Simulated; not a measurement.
**Charge state 0 of V_Al in Al2O3 (R-3c)**

One charge state (0) of a vacancy in Al2O3 (R-3c), run in a cell of 80 host atoms with 1 Al taken out.

Calculated with an electronic-structure code; plane-wave PAW DFT, PBEsol; relaxation and single points of a defect supercell.

## Step 1: Starting point

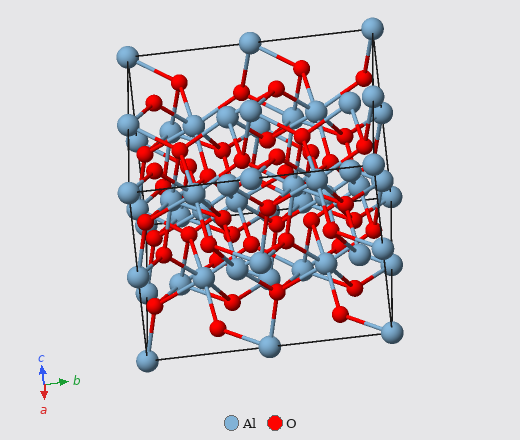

The cell as given, slightly off an axis (aluminium light blue, oxygen red). Bonds to atoms that aren't drawn are left out. Some periodic images of atoms are drawn too.

The cell holds 79 atoms: 31 Al and 48 O. Its edges and angles: a = 10.280 Å, b = 10.280 Å, c = 10.280 Å, α = 55.3°, β = 55.3°, γ = 55.3°. It derives from Al2O3 (space group R-3c). Nearest the centre at fractional (0.426, 0.426, 0.426): O25 at 1.86 Å, O19 at 1.86 Å, O48 at 1.86 Å, O17 at 1.97 Å, O24 at 1.97 Å, O46 at 1.97 Å, Al1 at 2.66 Å, Al32 at 2.80 Å.

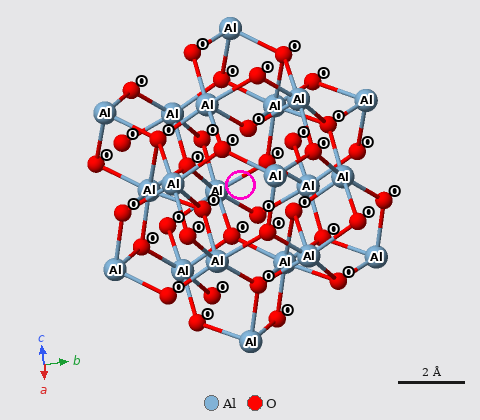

The atoms within 5 Å of the centre. A ring marks the centre wherever it is empty.

Coordinates:

```xyz
79
Lattice="4.7739 2.7562 8.6765 -4.7739 2.7562 8.6765 0.0000 -5.5124 8.6765" Properties=species:S:1:pos:R:3 pbc="T T T"
Al    0.0000    0.0000    8.4326
Al    0.0000    0.0000    1.9252
Al    0.0000    0.0000    4.5822
O     0.9268   -1.3781    5.4228
O     1.6569    0.1136    7.5920
O    -1.6569   -0.1136    5.4228
O     0.7301    1.4917    5.4228
O    -0.7301   -1.4917    7.5920
O    -0.9268    1.3781    7.5920
Al    0.0000   -2.7562   12.7708
Al    0.0000   -2.7562   15.4279
Al    0.0000   -2.7562    6.2634
Al    0.0000   -2.7562    8.9205
O     0.9268   -4.1343    9.7611
O     1.6569   -2.6426   11.9302
O    -1.6569   -2.8698    9.7611
O     0.7301   -1.2645    9.7611
O    -0.7301   -4.2479   11.9302
O    -0.9268   -1.3781   11.9302
Al   -2.3869    1.3781   12.7708
Al   -2.3869    1.3781   15.4279
Al   -2.3869    1.3781    6.2634
Al   -2.3869    1.3781    8.9205
O    -1.4601    0.0000    9.7611
O    -0.7301    1.4917   11.9302
O    -4.0438    1.2645    9.7611
O    -1.6569    2.8698    9.7611
O    -3.1170   -0.1136   11.9302
O    -3.3137    2.7562   11.9302
Al   -2.3869   -1.3781   17.1091
Al   -2.3869   -1.3781   19.7662
Al   -2.3869   -1.3781   10.6017
Al   -2.3869   -1.3781   13.2588
O    -1.4601   -2.7562   14.0994
O    -0.7301   -1.2645   16.2685
O    -4.0438   -1.4917   14.0994
O    -1.6569    0.1136   14.0994
O    -3.1170   -2.8698   16.2685
O    -3.3137    0.0000   16.2685
Al    2.3869    1.3781   12.7708
Al    2.3869    1.3781   15.4279
Al    2.3869    1.3781    6.2634
Al    2.3869    1.3781    8.9205
O     3.3137    0.0000    9.7611
O     4.0438    1.4917   11.9302
O     0.7301    1.2645    9.7611
O     3.1170    2.8698    9.7611
O     1.6569   -0.1136   11.9302
O     1.4601    2.7562   11.9302
Al    2.3869   -1.3781   17.1091
Al    2.3869   -1.3781   19.7662
Al    2.3869   -1.3781   10.6017
Al    2.3869   -1.3781   13.2588
O     3.3137   -2.7562   14.0994
O     4.0438   -1.2645   16.2685
O     0.7301   -1.4917   14.0994
O     3.1170    0.1136   14.0994
O     1.6569   -2.8698   16.2685
O     1.4601    0.0000   16.2685
Al    0.0000    2.7562   17.1091
Al    0.0000    2.7562   19.7662
Al    0.0000    2.7562   10.6017
Al    0.0000    2.7562   13.2588
O     0.9268    1.3781   14.0994
O     1.6569    2.8698   16.2685
O    -1.6569    2.6426   14.0994
O     0.7301    4.2479   14.0994
O    -0.7301    1.2645   16.2685
O    -0.9268    4.1343   16.2685
Al    0.0000    0.0000   21.4474
Al    0.0000    0.0000   24.1045
Al    0.0000    0.0000   14.9400
Al    0.0000    0.0000   17.5970
O     0.9268   -1.3781   18.4376
O     1.6569    0.1136   20.6068
O    -1.6569   -0.1136   18.4376
O     0.7301    1.4917   18.4376
O    -0.7301   -1.4917   20.6068
O    -0.9268    1.3781   20.6068
```

Screening for the image-charge correction: ε∞ = (3.30, 3.30, 3.26), ε0 = (9.72, 9.72, 11.81), from a response run on this crystal (DFPT, PBEsol) at that run's own cell.

The cell's shortest repeat is 9.5 Å.

Spin is on, and the cell's moment is fixed at 1 μB.

## Step 2: Relaxation, PBEsol

Each atom starts 0.05 Å or so off its site in a random direction: a symmetric start keeps its symmetry, and would miss off-centre moves and Jahn–Teller distortions. Forces are taken at one point at (¼, ¼, ¼). The electron count is odd, so at least one spin is unpaired; this run locks the moment at 1 μB.

q0_M1.relax/input.yaml reads:

```yaml
crystal:
  lattice:
    - [2.38693371, 1.37809682, 4.33826903]
    - [-2.38693371, 1.37809682, 4.33826903]
    - [0.0, -2.75619364, 4.33826903]
  atoms:
    - { symbol: Al, position: [0.64792089, 0.64792089, 0.64792089] }
    - { symbol: Al, position: [0.85207911, 0.85207911, 0.85207911] }
    - { symbol: Al, position: [0.14792089, 0.14792089, 0.14792089] }
    - { symbol: Al, position: [0.35207911, 0.35207911, 0.35207911] }
    - { symbol: O, position: [0.44414023, 0.05585977, 0.75] }
    - { symbol: O, position: [0.94414023, 0.25, 0.55585977] }
    - { symbol: O, position: [0.05585977, 0.75, 0.44414023] }
    - { symbol: O, position: [0.75, 0.44414023, 0.05585977] }
    - { symbol: O, position: [0.25, 0.55585977, 0.94414023] }
    - { symbol: O, position: [0.55585977, 0.94414023, 0.25] }
  supercell: [2, 2, 2]
  defects: [{ vacancy: 1 }]
basis:
  ecutwfc: 420
  xc_grid: 2
hamiltonian:
  xc: pbesol
kpoints:
  mp_grid: { grid: [1, 1, 1], shift: [0.25, 0.25, 0.25] }
magnetization:
  spin_polarized: true
  initial_magnetization: 1
  spin_locking: { lock_magnetization: hard }
scf:
  occupations: { method: fixed }
  max_iter: 60
output:
  forces: true
  charged_corrections: { epsilon: [3.3, 3.3, 3.26], static_epsilon: [9.72, 9.72, 11.81] }
relax:
  f_tol: 0.02
  max_steps: 80
  random_displacement: { amplitude: 0.05, seed: 9090 }
checkpoint:
  write: "../q0_M1.relax.run"
  compress: false
  write_wavefunctions: true
  write_every: 100000
```

Launch:

```console
> dft run input.yaml --threads 8 --pin off --max-ram 22609MiB --backend cpu --events-out ev --progress --plain --runs-dir out
```

Numbers of over 12 decimals in the logs are rounded to 6 here.

The program printed:

```text
[... repeated set-up lines and file paths are left out, and long positions are rounded to six places ...]
Engine: dft, aarch64-unknown-linux-gnu
Pseudopotentials: kind: paw
Pseudopotential: Al, paw, valence charge 3, recommended cutoff 420 eV (normal), Al.paw
Pseudopotential: O, paw, valence charge 6, recommended cutoff 420 eV (normal), O.paw
Functional definition: PBEsol
  exchange = pbesol_x
  correlation = pbesol_c
Crystal: 79 atoms, lattice volume = 684.980 Å³
Basis set: ecut = 420 eV, 13367 PW (Γ), exchange–correlation on 144×144×144 points (8 copies of the dense FFT grid, shifted against one another)
Bands: 270, of which v1, the nominal top of the filled ones, is band 191 counted from 1 (190 counted from 0)
Symmetry: 1 space group operations
k-points: 1
Non-local potential: Al, projectors of the file, l = 0: 2, l = 1: 2, l = 2: 1
Non-local potential: O, projectors of the file, l = 0: 2, l = 1: 2, l = 2: 1
PAW form: soft (Blöchl's): semilocal exchange-correlation on the pseudo side does not see the compensation charge
PAW frozen core: Al, regenerated for the run's functional, and the local potential with it (the file was generated under x = pbe(κ = 0.804, μ = 0.219515), c = pbe(β = 0.066725))
PAW frozen core: O, regenerated for the run's functional, and the local potential with it (the file was generated under x = pbe(κ = 0.804, μ = 0.219515), c = pbe(β = 0.066725))
PAW one-centre angular grid: Al, 110 points (default); XC on 64 Gauss nodes
PAW one-centre angular grid: O, 110 points (default); XC on 64 Gauss nodes
Initial density: superposition of atomic densities (chi_scale 0.1, normalization cell, long waves kept (reshape's long-wave potential 0.24 eV rms))
Starting moments: Σ|m| = 1 μB on 79 of 79 sites
Initial wavefunctions: pseudopotential atomic-orbital guess
Functional: x = pbesol(κ = 0.804, μ = 0.123457), c = pbesol(β = 0.046)
SCF iter   1: F=—  HF=-43316.563288 eV  |F-HF|=—  |Δ(HF+E_count)|=         —  Δρ=6.06e-2 (↑5.94e-2 ↓6.06e-2)  dr2=9.60e1  dr2_m=4.05e-1  M=1.000 μB ∫|m|=1.020 μB  β_m=0.30  ethr=3.10e-3  ⟨swp⟩=5.0  Hψ=1628  notcnv=0  defer=154
preconditioner: auto → Resta (q_TF=auto, 2.474 Å⁻¹)  ε∞=3.4  [insulator: Δε(μ)=0.138 eV  Ē_g=18.062 eV  n_scr=174 (ndim 8)  ℏωp=27.7 eV  f_vac=0.000  ε∞_Penn≈3.4]
spin=Collinear: Resta preconditioning applied to the charge; magnetization (m = ρ↑ − ρ↓) channel mixes plain (no charge-response kernel on spin).
SCF iter   2: F=—  HF=-43298.668070 eV  |F-HF|=—  |Δ(HF+E_count)|=    1.79e1  Δρ=4.19e-2 (↑3.50e-2 ↓4.19e-2)  dr2=4.41e1  dr2_m=3.84e-1  M=1.000 μB ∫|m|=1.037 μB  β_m=0.37  ethr=3.10e-3  ⟨swp⟩=3.0  Hψ=922  notcnv=0  defer=154
SCF iter   3: F=—  HF=-43294.982558 eV  |F-HF|=—  |Δ(HF+E_count)|=    3.69e0  Δρ=3.44e-2 (↑2.84e-2 ↓3.44e-2)  dr2=2.71e1  dr2_m=3.17e-1  M=1.000 μB ∫|m|=1.058 μB  β_m=0.36  ethr=3.10e-3  ⟨swp⟩=3.0  Hψ=889  notcnv=0  defer=155
SCF iter   4: F=—  HF=-43293.432315 eV  |F-HF|=—  |Δ(HF+E_count)|=    1.55e0  Δρ=3.37e-2 (↑2.39e-2 ↓3.37e-2)  dr2=2.51e1  dr2_m=2.69e-1  M=1.000 μB ∫|m|=1.136 μB  β_m=0.32  ethr=3.10e-3  ⟨swp⟩=2.5  Hψ=639  notcnv=0  defer=155
SCF iter   5: F=—  HF=-43291.601697 eV  |F-HF|=—  |Δ(HF+E_count)|=    1.83e0  Δρ=2.35e-2 (↑2.34e-2 ↓2.35e-2)  dr2=1.46e1  dr2_m=2.76e-1  M=1.000 μB ∫|m|=1.094 μB  β_m=0.38  ethr=3.10e-3  ⟨swp⟩=2.0  Hψ=569  notcnv=0  defer=154
SCF iter   6: F=—  HF=-43291.566840 eV  |F-HF|=—  |Δ(HF+E_count)|=   3.49e-2  Δρ=2.35e-2 (↑2.17e-2 ↓2.35e-2)  dr2=1.65e1  dr2_m=1.40e-1  M=1.000 μB ∫|m|=1.096 μB  β_m=0.22  ethr=3.10e-3  ⟨swp⟩=2.0  Hψ=407  notcnv=0  defer=155
SCF iter   7: F=—  HF=-43292.399004 eV  |F-HF|=—  |Δ(HF+E_count)|=   8.32e-1  Δρ=3.25e-2 (↑2.19e-2 ↓3.25e-2)  dr2=2.55e1  dr2_m=4.13e-1  M=1.000 μB ∫|m|=1.117 μB  β_m=0.26  ethr=3.10e-3  ⟨swp⟩=2.0  Hψ=572  notcnv=0  defer=154
SCF iter   8: F=—  HF=-43291.312562 eV  |F-HF|=—  |Δ(HF+E_count)|=    1.09e0  Δρ=2.59e-2 (↑2.10e-2 ↓2.59e-2)  dr2=1.70e1  dr2_m=4.28e-1  M=1.000 μB ∫|m|=1.136 μB  β_m=0.26  ethr=3.10e-3  ⟨swp⟩=2.0  Hψ=393  notcnv=0  defer=151
SCF iter   9: F=—  HF=-43290.680454 eV  |F-HF|=—  |Δ(HF+E_count)|=   6.32e-1  Δρ=1.61e-2 (↑1.21e-2 ↓1.61e-2)  dr2=6.56e0  dr2_m=9.34e-2  M=1.000 μB ∫|m|=1.287 μB  β_m=0.26  ethr=3.10e-3  ⟨swp⟩=2.0  Hψ=474  notcnv=0  defer=151
SCF iter  10: F=—  HF=-43290.917489 eV  |F-HF|=—  |Δ(HF+E_count)|=   2.37e-1  Δρ=1.71e-2 (↑1.36e-2 ↓1.71e-2)  dr2=7.22e0  dr2_m=2.23e-1  M=1.000 μB ∫|m|=1.409 μB  β_m=0.24  ethr=1.72e-3  ⟨swp⟩=2.0  Hψ=480  notcnv=0  defer=151
SCF iter  11: F=—  HF=-43290.742060 eV  |F-HF|=—  |Δ(HF+E_count)|=   1.75e-1  Δρ=1.22e-2 (↑1.18e-2 ↓1.22e-2)  dr2=2.98e0  dr2_m=3.37e-1  M=1.000 μB ∫|m|=1.915 μB  β_m=0.22  ethr=1.72e-3  ⟨swp⟩=2.0  Hψ=474  notcnv=0  defer=151
SCF iter  12: F=—  HF=-43290.669511 eV  |F-HF|=—  |Δ(HF+E_count)|=   7.25e-2  Δρ=1.24e-2 (↑1.05e-2 ↓1.24e-2)  dr2=1.80e0  dr2_m=4.89e-1  M=1.000 μB ∫|m|=2.453 μB  β_m=0.68  ethr=7.81e-4  ⟨swp⟩=1.5  Hψ=390  notcnv=0  defer=151
SCF iter  13: F=—  HF=-43290.726574 eV  |F-HF|=—  |Δ(HF+E_count)|=   5.71e-2  Δρ=1.02e-2 (↑1.00e-2 ↓1.02e-2)  dr2=1.54e0  dr2_m=3.64e-1  M=1.000 μB ∫|m|=2.601 μB  β_m=0.36  ethr=4.73e-4  ⟨swp⟩=2.0  Hψ=391  notcnv=0  defer=151
SCF iter  14: F=—  HF=-43290.786413 eV  |F-HF|=—  |Δ(HF+E_count)|=   5.98e-2  Δρ=8.61e-3 (↑8.61e-3 ↓7.04e-3)  dr2=1.07e0  dr2_m=1.80e-1  M=1.000 μB ∫|m|=2.688 μB  β_m=0.74  ethr=4.05e-4  ⟨swp⟩=2.0  Hψ=479  notcnv=0  defer=151
SCF iter  15: F=—  HF=-43290.827393 eV  |F-HF|=—  |Δ(HF+E_count)|=   4.10e-2  Δρ=1.01e-2 (↑6.65e-3 ↓1.01e-2)  dr2=1.65e0  dr2_m=1.41e-1  M=1.000 μB ∫|m|=2.731 μB  β_m=0.28  ethr=2.80e-4  ⟨swp⟩=2.0  Hψ=548  notcnv=0  defer=155
SCF iter  16: F=—  HF=-43290.819192 eV  |F-HF|=—  |Δ(HF+E_count)|=   8.20e-3  Δρ=1.02e-2 (↑5.18e-3 ↓1.02e-2)  dr2=1.88e0  dr2_m=9.50e-2  M=1.000 μB ∫|m|=2.772 μB  β_m=0.55  ethr=2.80e-4  ⟨swp⟩=2.0  Hψ=481  notcnv=0  defer=155
SCF iter  17: F=—  HF=-43290.725999 eV  |F-HF|=—  |Δ(HF+E_count)|=   9.32e-2  Δρ=6.48e-3 (↑6.15e-3 ↓6.48e-3)  dr2=1.26e0  dr2_m=3.62e-2  M=1.000 μB ∫|m|=2.877 μB  β_m=0.48  ethr=2.80e-4  ⟨swp⟩=2.0  Hψ=627  notcnv=0  defer=154
SCF iter  18: F=—  HF=-43290.890838 eV  |F-HF|=—  |Δ(HF+E_count)|=   1.65e-1  Δρ=2.22e-2 (↑1.43e-2 ↓2.22e-2)  dr2=8.76e0  dr2_m=4.81e-1  M=1.000 μB ∫|m|=1.923 μB  β_m=0.21  ethr=2.80e-4  ⟨swp⟩=2.0  Hψ=540  notcnv=0  defer=155  recentre
SCF iter  19: F=—  HF=-43290.712915 eV  |F-HF|=—  |Δ(HF+E_count)|=   1.78e-1  Δρ=4.17e-3 (↑3.26e-3 ↓4.17e-3)  dr2=1.74e-1  dr2_m=5.01e-2  M=1.000 μB ∫|m|=2.718 μB  β_m=0.24  ethr=2.80e-4  ⟨swp⟩=2.0  Hψ=624  notcnv=0  defer=155
[...]
relax step   5: F+E_penalty+E_count = -43293.54355598 eV  Δ(F+E_penalty+E_count) = -4.586e-2 eV  max|allowed force component| = 9.818e-2 eV/Å  Δτ_max = 0.0366 Å  (19 SCF iters, accepted)
relax step   6: F+E_penalty+E_count = -43293.52400745 eV  Δ(F+E_penalty+E_count) = +1.955e-2 eV  max|allowed force component| = 2.082e-1 eV/Å  Δτ_max = 0.0420 Å  (18 SCF iters, dr2 threshold 6.02e-7 eV, rejected (line search))
relax step   7: F+E_penalty+E_count = -43293.54506696 eV  Δ(F+E_penalty+E_count) = -1.511e-3 eV  max|allowed force component| = 7.810e-2 eV/Å  Δτ_max = 0.0157 Å  (21 SCF iters, accepted)
relax step   8: F+E_penalty+E_count = -43293.54740302 eV  Δ(F+E_penalty+E_count) = -2.336e-3 eV  max|allowed force component| = 3.883e-2 eV/Å  Δτ_max = 0.0086 Å  (11 SCF iters, dr2 threshold 1.10e-6 eV, accepted)
SCF iter   1: F=—  HF=-43293.547591 eV  |F-HF|=—  |Δ(HF+E_count)|=         —  Δρ=5.10e-4 (↑3.25e-4 ↓5.10e-4)  dr2=3.60e-3  dr2_m=5.29e-4  M=1.000 μB ∫|m|=2.837 μB  β_m=0.30  ethr=5.85e-6  ⟨swp⟩=5.0  Hψ=1028  notcnv=0  defer=155
SCF iter   2: F=—  HF=-43293.548944 eV  |F-HF|=—  |Δ(HF+E_count)|=   1.35e-3  Δρ=2.62e-3 (↑7.73e-4 ↓2.62e-3)  dr2=6.89e-2  dr2_m=1.09e-2  M=1.000 μB ∫|m|=2.837 μB  β_m=0.18  ethr=9.46e-7  ⟨swp⟩=2.0  Hψ=564  notcnv=0  defer=151  recentre
SCF iter   3: F=—  HF=-43293.547520 eV  |F-HF|=—  |Δ(HF+E_count)|=   1.42e-3  Δρ=4.09e-4 (↑1.56e-4 ↓4.09e-4)  dr2=1.77e-3  dr2_m=2.77e-4  M=1.000 μB ∫|m|=2.837 μB  β_m=0.14  ethr=9.46e-7  ⟨swp⟩=2.0  Hψ=540  notcnv=0  defer=151
SCF iter   4: F=—  HF=-43293.547492 eV  |F-HF|=—  |Δ(HF+E_count)|=   2.75e-5  Δρ=1.31e-4 (↑1.08e-4 ↓1.31e-4)  dr2=2.57e-4  dr2_m=3.78e-5  M=1.000 μB ∫|m|=2.836 μB  β_m=0.18  ethr=4.65e-7  ⟨swp⟩=1.0  Hψ=389  notcnv=0  defer=151
SCF iter   5: F=—  HF=-43293.547461 eV  |F-HF|=—  |Δ(HF+E_count)|=   3.14e-5  Δρ=1.46e-4 (↑4.98e-5 ↓1.46e-4)  dr2=2.24e-4  dr2_m=3.42e-5  M=1.000 μB ∫|m|=2.837 μB  β_m=0.17  ethr=6.74e-8  ⟨swp⟩=1.0  Hψ=389  notcnv=0  defer=151
SCF iter   6: F=—  HF=-43293.547451 eV  |F-HF|=—  |Δ(HF+E_count)|=   1.05e-5  Δρ=7.04e-5 (↑2.27e-5 ↓7.04e-5)  dr2=5.08e-5  dr2_m=7.80e-6  M=1.000 μB ∫|m|=2.836 μB  β_m=0.20  ethr=5.87e-8  ⟨swp⟩=1.0  Hψ=389  notcnv=0  defer=151
SCF iter   7: F=—  HF=-43293.547950 eV  |F-HF|=—  |Δ(HF+E_count)|=   4.99e-4  Δρ=1.61e-5 (↑1.18e-5 ↓1.61e-5)  dr2=3.66e-6  dr2_m=3.01e-7  M=1.000 μB ∫|m|=2.836 μB  β_m=0.30  ethr=1.33e-8  ⟨swp⟩=1.0  Hψ=389  notcnv=0  defer=151
SCF iter   8: F=—  HF=-43293.547950 eV  |F-HF|=—  |Δ(HF+E_count)|=   3.17e-7  Δρ=2.66e-5 (↑5.44e-6 ↓2.66e-5)  dr2=6.95e-6  dr2_m=1.03e-6  M=1.000 μB ∫|m|=2.836 μB  β_m=0.30  ethr=9.61e-10  ⟨swp⟩=2.5  Hψ=730  notcnv=0  defer=151
SCF iter   9: F=—  HF=-43293.547949 eV  |F-HF|=—  |Δ(HF+E_count)|=   1.28e-7  Δρ=1.66e-5 (↑3.21e-6 ↓1.66e-5)  dr2=2.60e-6  dr2_m=4.21e-7  M=1.000 μB ∫|m|=2.836 μB  β_m=0.34  ethr=9.61e-10  ⟨swp⟩=2.0  Hψ=391  notcnv=0  defer=151
SCF iter  10: F=—  HF=-43293.547949 eV  |F-HF|=—  |Δ(HF+E_count)|=   2.63e-8  Δρ=1.22e-5 (↑1.53e-6 ↓1.22e-5)  dr2=1.38e-6  dr2_m=2.27e-7  M=1.000 μB ∫|m|=2.836 μB  β_m=0.50  ethr=6.82e-10  ⟨swp⟩=1.0  Hψ=389  notcnv=0  defer=151
SCF iter  11: F=-43293.547949 eV  HF=-43293.547949 eV  |F-HF|=1.16e-8  |Δ(HF+E_count)|=   2.31e-8  Δρ=1.18e-6 (↑6.07e-7 ↓1.18e-6)  dr2=1.68e-8  dr2_m=1.97e-9  M=1.000 μB ∫|m|=2.836 μB  ethr=2.62e-11  ⟨swp⟩=2.0  Hψ=1317  notcnv=0
SCF 9 converged in 11 iterations: F = -43293.547949 eV  dr2 = 1.68e-8
relax step   9: F+E_penalty+E_count = -43293.54794939 eV  Δ(F+E_penalty+E_count) = -5.464e-4 eV  max|allowed force component| = 1.133e-2 eV/Å  Δτ_max = 0.0028 Å  (11 SCF iters, accepted)
NSCF: frozen V_eff on 1 k-points
the band table was solved once a step of the walk had ended and its energy, with any forces and stress, was formed, with the checks that follow a solve (2843 applications of the Hamiltonian). They found nothing against the state; [...]
SCF converged after 11 iterations
Stability checked in part: among states of this total moment the steps that led to this state did not find it unstable. No probe was made; neither looks for a lower state of another moment (fixed_total_moment; see scf.lower_state_search)
Magnetization: 1.0000 μB (191.0000 up, 190.0000 down)
Absolute magnetization: 2.8450 μB (∫|ρ↑−ρ↓|, with the PAW one-centre terms)
Spin contamination: 0.9361 ħ² per cell (⟨S²⟩ above its minimum at these occupations)
Per-site moments (μB) at R_I (Å): [(-0.000640049, 0.775155), (-4.13960576565847e-5, 0.765380), (-1.485729798781407e-5, 0.765330), [... 76 left out ...]
Free energy (F): -43293.547949 eV
Harris-Foulkes:  -43293.547949 eV  (|F-HF|=1.16e-8)
Internal energy: -43293.547949 eV  (E = F + TS)
E sigma→0 (E₀):  -43293.547949 eV
Fermi energy:    7.490912 (↑ 7.405377, ↓ 7.490912) eV
--- Per-component energies (eV) ---
  E_band       = 343.904574
  E_kinetic    = 9385.181366
  E_local      = -16073.986481  (includes V_loc(G=0)·N_el)
  E_nonlocal   = 2607.212093
  E_hartree    = 5892.176205
  E_xc         = -4798.805994
  E_vxc        = -5500.059116  (∫ρ·V_xc dr)
  E_paw        = -21438.146867  (= ΣΔE_a)
  E_vpaw       = -1858.916001  (= ΣTr[D̂ρ^β])
  E_aug_tail   = 0.120803  (compensation charges beyond the density's cutoff)
  E_ewald      = -18869.586204
  E_core_change = 2.287129  (= ΣΔE_core)
  E_smearing   = -0.000000  (= −TS)
  E_closure    = -0.000000  (closes the sum)
  Σ components = -43293.547949   (vs F -43293.547949, Δ=0.00e0)
--- Forces (eV/Å), atoms counted from 1 ---
  atom   1  Al    -0.00349967     0.00341287     0.00015566
  atom   2  Al    -0.00003823     0.00259936     0.00209158
  [... 14 atoms left out ...]
  atom  17  O      0.00893368    -0.00327391     0.00908781
  [... 1 atom left out ...]
  atom  19  O      0.01120654    -0.00522604     0.00912529
  [... 4 atoms left out ...]
  atom  24  O      0.00157723     0.00794537    -0.00276583
  atom  25  O     -0.00204839    -0.00484666     0.00404694
  [... 6 atoms left out ...]
  atom  32  Al    -0.00412525     0.00262914    -0.00223524
  [... 13 atoms left out ...]
  atom  46  O      0.00176233     0.00174506     0.00040873
  [... 1 atom left out ...]
  atom  48  O     -0.00287838     0.01132880     0.00220682
  [... 3 atoms left out ...]
  atom  52  Al    -0.00766987    -0.00764265    -0.00138532
  [... 9 atoms left out ...]
  atom  62  Al     0.00786916     0.00246186    -0.00477663
  [... 17 atoms left out ...]
  max |Σ_I F_I| component: 3.80e-5 eV/Å
--- Band table (eV) ---
  k-point 0 ↑: bands = ["-11.8475", "-11.3268", "-10.9387", "-10.9071", [... 262 left out ...] "20.2918", "20.3178", "20.3960", "20.4525"]
  k-point 0 ↓: bands = ["-11.8294", "-11.3077", "-10.9122", "-10.8910", [... 262 left out ...] "20.3030", "20.3296", "20.4025", "20.4594"]
--- Relaxed structure (9 steps of the walk, 7 accepted, 0 SCFs on fresh bases) ---
  F+E_penalty+E_count = -43293.54794939 eV   max|allowed force component| = 1.133e-2 eV/Å
  atoms:
    - { symbol: Al, position: [0.330557, 0.330246, 0.327606] }
    - { symbol: Al, position: [0.074995, 0.073468, 0.073067] }
    [... 14 atoms left out ...]
    - { symbol: O, position: [0.371208, 0.209767, 0.531996] }
    [... 1 atom left out ...]
    - { symbol: O, position: [0.259245, 0.473845, 0.644154] }
    [... 4 atoms left out ...]
    - { symbol: O, position: [0.212222, 0.533117, 0.368260] }
    - { symbol: O, position: [0.475390, 0.644873, 0.256616] }
    [... 6 atoms left out ...]
    - { symbol: Al, position: [0.085243, 0.570255, 0.564854] }
    [... 13 atoms left out ...]
    - { symbol: O, position: [0.534736, 0.369659, 0.207240] }
    [... 1 atom left out ...]
    - { symbol: O, position: [0.643434, 0.258910, 0.474496] }
    [... 3 atoms left out ...]
    - { symbol: Al, position: [0.568142, 0.083379, 0.569651] }
    [... 9 atoms left out ...]
    - { symbol: Al, position: [0.571676, 0.565882, 0.082734] }
    [... 17 atoms left out ...]
```

It took 2.4 min on 8 threads of Arm Neoverse V2, shared host; peak memory 2.3 GiB; 18 min of CPU time.

[end of part 1 of 2]

[Logs are printed without paths, hosts, clocks, repeated set-up lines and the standing remarks that a program may print on its own settings, such as how far it seeks lower states.]

[Hosts, paths, dates, database ids (printed as entryN), source tags and the programs' standing remarks are cut or masked in the printed files.]

[A defect's name tells the site on which it was built; relaxed atoms can leave that site.]

[For some hosts the program warned that the k-mesh of the response run may be too coarse for force constants and the static dielectric constant; such warnings are not shown here.]
